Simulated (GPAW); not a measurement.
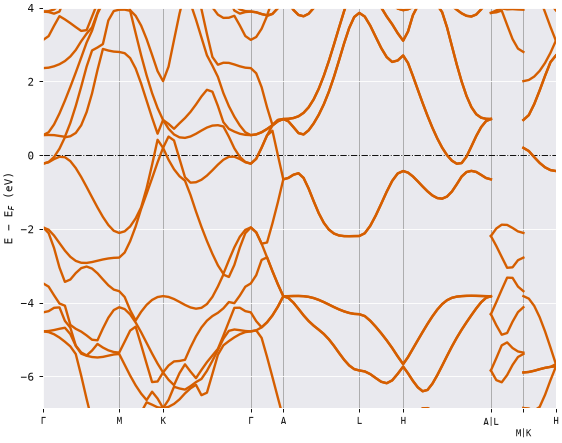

Band structure. Energies are counted from the Fermi level.

### Which Bravais lattice do the labels of the path belong to?

A hexagonal (primitive) lattice: the path Γ–M–K–Γ–A–L–H–A|L–M|K–H runs through the special points of its Brillouin zone.

Structure: NiAs-type TaN, space group P6_3/mmc, 4 atoms in the cell; a = 2.922 Å, c = 5.917 Å (hexagonal axes).

Level of theory: PBEsol, PAW data sets generated in the run's folder for this functional, no spin polarisation, no spin-orbit coupling, 10×10×5 k mesh, 800 eV cutoff, Fermi-Dirac smearing of 0.05 eV; code GPAW.

### Does this material conduct, going by its bands?

A metal: 4 bands cross the Fermi level along this path.

Spin-orbit coupling is left out, which matters for Ta. The k mesh is thin for a metal, so its Fermi level is uncertain. The cell is at −11 GPa in this functional. The usual form of TaN is the ε phase (P-62m). Bands are joined in order of energy, so crossings between the computed points show as kinks or gaps.

Time and hardware: the PBEsol band structure behind this (4 atoms in its input) took 2.8 min of wall time on one thread of Arm Neoverse V1. The host was shared with other jobs, which can slow a run.
